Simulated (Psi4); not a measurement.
# NOF (nitrosyl fluoride), step by step

Aim: a structure relaxation (BLYP/6-31G**), then the harmonic vibrations, then the energy (CCSD(T)/cc-pVTZ) of NOF (nitrosyl fluoride). 

The calculation is run with Psi4 1.11.

**Measured values to compare with.**

NIST CCCBDB; in doubt, as an older value, an estimate or one at odds with other calculations quotes, for the gas: dipole moment 1.81 D.

How close the calculation comes is told below.

## (1) The molecule

The species is NOF (3 atoms), meant as a singlet with charge 0. As SMILES, `O=NF`. All atoms were displaced at random from a relaxed shape. The run starts from this shape.

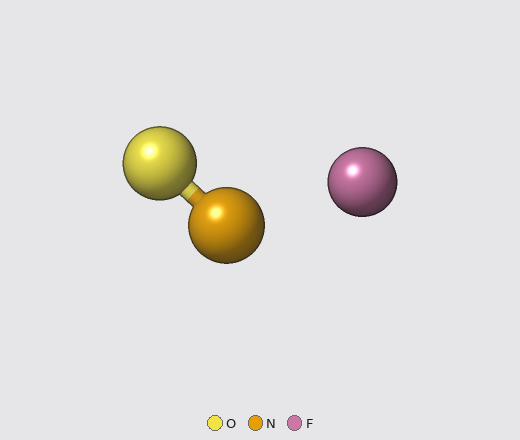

The structure, seen from a chosen angle (oxygen yellow, nitrogen amber, fluorine pink).

## (2) A structure relaxation at BLYP/6-31G(d,p) (density fitting, Cartesian functions) (run 1)

Contents of job.py:

```python
import psi4

psi4.set_memory('1600 MB')
psi4.set_num_threads(1)
psi4.core.set_output_file('output.dat', False)

geom = psi4.geometry("""
0 1
O
N 1 0.958956
F 2 1.536627 1 118.40596
""")

psi4.set_options({
    'geom_maxiter': 60,
})

e_tot = psi4.optimize('blyp/6-31G**')
print(f'total energy {e_tot:.8f} hartree = {e_tot * 27.211386:.5f} eV')
print(geom.to_string(dtype='xyz', units='Angstrom'))
```

The run is started by

```console
$ python job.py
```

output.dat:

```text
[...]
  Running in cs symmetry.
[...]
  Nuclear repulsion =   70.204755127953050
[...]
  Multiplicity = 1
[...]
  Nalpha       = 12
  Nbeta        = 12
[...]
    Number of basis functions: 45
[...]
   @DF-RKS iter   1:  -229.48648064337368    2.52325e-01   1.40133e-02 DIIS/ADIIS
[...]
   @DF-RKS iter   8:  -229.69867384454474   -3.69482e-13   9.06932e-09 DIIS
[...]
    Orbital Energies [Eh]
    ---------------------
    Doubly Occupied:
       1Ap   -24.293582     2Ap   -18.948529     3Ap   -14.251489
       4Ap    -1.173573     5Ap    -1.030492     6Ap    -0.630349
       7Ap    -0.501813     1App   -0.484987     8Ap    -0.460467
       2App   -0.322969     9Ap    -0.306086    10Ap    -0.281956
[...]
  @DF-RKS Final Energy:  -229.69867384454474
   => Energetics <=
    Nuclear Repulsion Energy =             64.0891679391272362
    One-Electron Energy =                -443.7022499605126313
    Two-Electron Energy =                 175.6569209781651466
    DFT Exchange-Correlation Energy =     -25.7425128013245121
    Empirical Dispersion Energy =           0.0000000000000000
    VV10 Nonlocal Energy =                  0.0000000000000000
    Total Energy =                       -229.6986738445447429
[...]
 Multipole Moments:
 ------------------------------------------------------------------------------------
     Multipole            Electronic (a.u.)      Nuclear  (a.u.)        Total (a.u.)
 ------------------------------------------------------------------------------------
 L = 1.  Multiply by 2.5417464519 to convert [e a0] to [Debye]
 Dipole X            :          0.4728515           -0.8355460           -0.3626945
 Dipole Y            :         -0.4204666            0.6791395            0.2586729
 Dipole Z            :          0.0000000            0.0000000            0.0000000
 Magnitude           :                                                    0.4454873
[...]
  -Total Gradient:
     Atom            X                  Y                   Z
    ------   -----------------  -----------------  -----------------
       1       -0.000011371020    -0.000099955331     0.000000000000
       2       -0.000107760447     0.000123744282     0.000000000000
       3        0.000012743225    -0.000023407876     0.000000000000
[...]
    Final optimized geometry and variables:
    Molecular point group: cs
    Full point group: Cs
    Geometry (in Angstrom), charge = 0, multiplicity = 1:
    O
    N             1    1.162744
    F             2    1.544816      1  110.728210
[...]
```

The script printed:

```text
Some dependencies such as QCElemental have not yet finished migration to pydantic v2. If issues are encountered please downgrade pydantic or upgrade QCElemental as appropriate
Optimizer: Optimization complete!
total energy -229.69867384 hartree = -6250.41928 eV
3
0 1 FNO
O                    -0.560230491193     0.995173654506     0.000000000000
N                    -0.560230491193    -0.167569908584     0.000000000000
F                     0.884589497216    -0.714334972703     0.000000000000
```

Run time: 9 s. Hardware: 1 thread of Intel Xeon 6975P-C (Granite Rapids), shared host; peak memory 0.31 GiB.

Step by step:

| step | energy from the first frame kept (eV) | largest force (eV/Å) |
| --- | --- | --- |
| 0 | 0.0000 | 43.2248 |
| 1 | -2.7579 | 15.0794 |
| 2 | -3.2913 | 6.3851 |
| 3 | -3.4106 | 3.1821 |
| 4 | -3.4454 | 1.7285 |
| 5 | -3.4569 | 0.9713 |
| 6 | -3.4618 | 0.3462 |
| 7 | -3.4626 | 0.0697 |
| 8 | -3.4626 | 0.0084 |

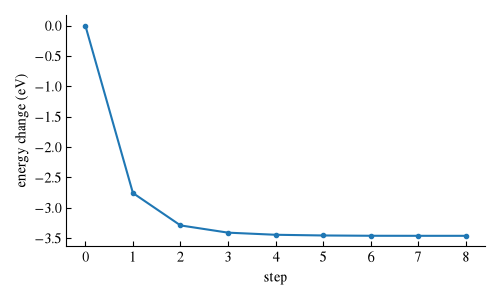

Energy along the run.

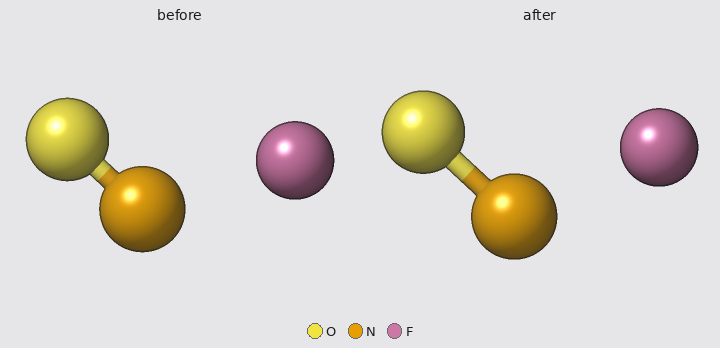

Before and after, at one scale.

After the run. Bond lengths: O1–N2 1.163 Å. A long bond or contact: N2–F3 1.545 Å.

## (3) Vibrational wavenumbers at BLYP/6-31G(d,p) (density fitting, Cartesian functions) (run 2)

Contents of job.inp:

```
memory 1600 mb

molecule {
  0 1
  O      0.915110     0.167518     0.501201
  N      0.121183    -0.482225    -0.046052
  F     -1.054337     0.390642    -0.538712
}

set basis 6-31G**
set t 600.0
set rotational_symmetry_number 1

energy_value = freq('blyp')
```

The run is started by

```console
$ psi4 -n 1 job.inp job.out
```

job.out:

```text
[...]
  Running in cs symmetry.
[...]
  Nuclear repulsion =   64.089168990672377
[...]
  Multiplicity = 1
[...]
  Nalpha       = 12
  Nbeta        = 12
[...]
    Number of basis functions: 45
[...]
   @DF-RKS iter   1:  -229.63581701613475   -3.34187e-01   1.24574e-02 DIIS/ADIIS
[...]
  Running in c1 symmetry.
[...]
   @DF-RKS iter  11:  -229.69867384433246   -9.94760e-13   3.20879e-09 DIIS
[...]
  @DF-RKS Final Energy:  -229.69867384433246
   => Energetics <=
    Nuclear Repulsion Energy =             64.0891620856982343
    One-Electron Energy =                -443.7022392859875595
    Two-Electron Energy =                 175.6569162159227062
    DFT Exchange-Correlation Energy =     -25.7425128599658208
    Empirical Dispersion Energy =           0.0000000000000000
    VV10 Nonlocal Energy =                  0.0000000000000000
    Total Energy =                       -229.6986738443324612
[...]
 Multipole Moments:
 ------------------------------------------------------------------------------------
     Multipole            Electronic (a.u.)      Nuclear  (a.u.)        Total (a.u.)
 ------------------------------------------------------------------------------------
 L = 1.  Multiply by 2.5417464519 to convert [e a0] to [Debye]
 Dipole X            :         -0.6141207            1.0325115            0.4183908
 Dipole Y            :          0.1524284           -0.3054305           -0.1530021
 Dipole Z            :          0.0001935           -0.0003715           -0.0001779
 Magnitude           :                                                    0.4454891
[...]
  -Total Gradient:
     Atom            X                  Y                   Z
    ------   -----------------  -----------------  -----------------
       1       -0.000076266140    -0.000065947537    -0.000000055486
       2        0.000163306489    -0.000019009303    -0.000000031302
       3       -0.000026594644    -0.000002592687    -0.000000000232
[...]
  ==> Harmonic Vibrational Analysis <==
[...]
  Freq [cm^-1]                 510.6226            794.3784           1817.9906
[...]
  IR activ [km/mol]            47.8769             136.7107            182.9381
[...]
  Total E_0, Enthalpy at 0 [K]                                                         -229.69155915 [Eh]
[...]
  Total H, Enthalpy at  600.00 [K]                                                     -229.68225013 [Eh]
[...]
  Total G, Gibbs energy at  600.00 [K]                                                 -229.74624540 [Eh]
[...]
```

The script printed:

```text
Warning: used thermodynamics relations inappropriate for low-frequency modes: ['510.6226']
```

Wall time 13 s (1 thread of Intel Xeon 6975P-C (Granite Rapids), shared host); peak memory 0.3 GiB.

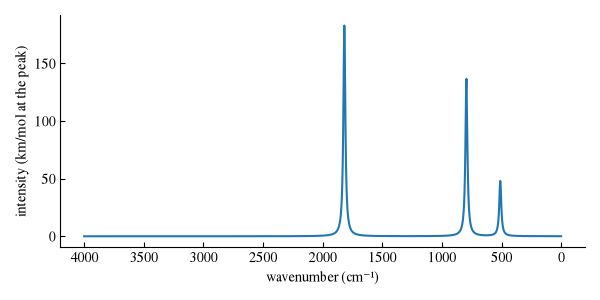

Harmonic infrared spectrum, unscaled, lines broadened by 10 cm⁻¹.

## (4) The energy at CCSD(T)/cc-pVTZ (run 3)

Contents of fno.in:

```
memory 1600 MB

molecule {
  0 1
  O      1.72930727     0.31656314     0.94713262
  N      0.22900268    -0.91127318    -0.08702567
  F     -1.99240817     0.73820639    -1.01801814
  units bohr
  symmetry c1
}

set basis cc-pVTZ
set scf_type pk
set freeze_core true

energy('ccsd(t)')
```

The run is started by

```console
$ psi4 -n 1 fno.in fno.out
```

fno.out:

```text
[...]
  Running in c1 symmetry.
[...]
  Nuclear repulsion =   64.089169129990921
[...]
  Multiplicity = 1
[...]
  Nalpha       = 12
  Nbeta        = 12
[...]
    Number of basis functions: 90
[...]
   @RHF iter   1:  -228.59834665504243   -8.60986e-01   5.59438e-03 DIIS/ADIIS
[...]
   @RHF iter  13:  -228.69563398241095   -1.88152e-11   9.96048e-09 DIIS
[...]
    Orbital Energies [Eh]
    ---------------------
    Doubly Occupied:
       1A    -26.293786     2A    -20.748675     3A    -15.874561
       4A     -1.674122     5A     -1.542669     6A     -0.998136
       7A     -0.790067     8A     -0.773352     9A     -0.726769
      10A     -0.621705    11A     -0.613392    12A     -0.516555
[...]
  @RHF Final Energy:  -228.69563398241095
   => Energetics <=
    Nuclear Repulsion Energy =             64.0891691299909212
    One-Electron Energy =                -443.2220288299883464
    Two-Electron Energy =                 150.4372257175864718
    Total Energy =                       -228.6956339824109534
[...]
 Multipole Moments:
 ------------------------------------------------------------------------------------
     Multipole            Electronic (a.u.)      Nuclear  (a.u.)        Total (a.u.)
 ------------------------------------------------------------------------------------
 L = 1.  Multiply by 2.5417464519 to convert [e a0] to [Debye]
 Dipole X            :         -0.3976531            1.0325115            0.6348583
 Dipole Y            :         -0.0812778           -0.3054305           -0.3867083
 Dipole Z            :          0.0000000            0.0000000            0.0000000
 Magnitude           :                                                    0.7433629
[...]
      * MP2 total energy                      = -229.403217322510557
[...]
      * CCSD total energy                     = -229.392159234893114
[...]
      * CCSD(T) total energy                  = -229.427005037303587
[...]
```

Wall time 19 s (1 thread of Intel Xeon 6975P-C (Granite Rapids), shared host); peak memory 0.77 GiB.

## (5) Summary of results

| quantity | value |
| --- | --- |
| run 1, BLYP/6-31G**: total energy at the end | -229.69867 Eh |
| run 1, BLYP/6-31G**: dipole moment | 1.13 D |
| run 1, BLYP/6-31G**: HOMO energy | -7.67 eV |
| run 1, BLYP/6-31G**: LUMO energy | -4.35 eV |
| run 1, BLYP/6-31G**: HOMO–LUMO gap | 3.32 eV |
| run 2, BLYP/6-31G**: lowest harmonic wavenumber | 511 cm⁻¹ |
| run 2, BLYP/6-31G**: highest harmonic wavenumber | 1818 cm⁻¹ |
| run 2, BLYP/6-31G**: zero-point energy | 18.7 kJ/mol |
| run 2, BLYP/6-31G**: ideal-gas entropy at 600 K (symmetry number 1 as used) | 66.9 cal/(mol K) |
| run 3, CCSD(T)/cc-pVTZ: total energy | -229.42701 Eh |
| run 3, CCSD(T)/cc-pVTZ: HOMO energy (Hartree–Fock orbitals) | -14.06 eV |
| run 3, CCSD(T)/cc-pVTZ: LUMO energy (Hartree–Fock orbitals) | 1.10 eV |
| run 3, CCSD(T)/cc-pVTZ: HOMO–LUMO gap (Hartree–Fock orbitals) | 15.16 eV |
| run 3, CCSD(T)/cc-pVTZ: correlation energy (3 core orbitals frozen) | -731.4 mEh |
| run 3, CCSD(T)/cc-pVTZ: (T) correction | -34.85 mEh |
| run 3, CCSD(T)/cc-pVTZ: T1 diagnostic | 0.023 |

In words: The optimisation (run 1, BLYP/6-31G**) took 9 steps and changed the energy by -3.463 eV. All 3 modes (run 2, BLYP/6-31G**) are real, so the shape is a minimum at this level. At BLYP/6-31G**: Experiment gives 1.81 D for the dipole moment (NIST CCCBDB; in doubt, as an older value, an estimate or one at odds with other calculations), so the computed value is 0.68 D (37 %) too low. The T1 diagnostic (run 3, CCSD(T)/cc-pVTZ) of 0.023 is above the customary mark for such species, so a single reference may not serve. The triples (run 3, CCSD(T)/cc-pVTZ) make up 4.8 % of the correlation energy.
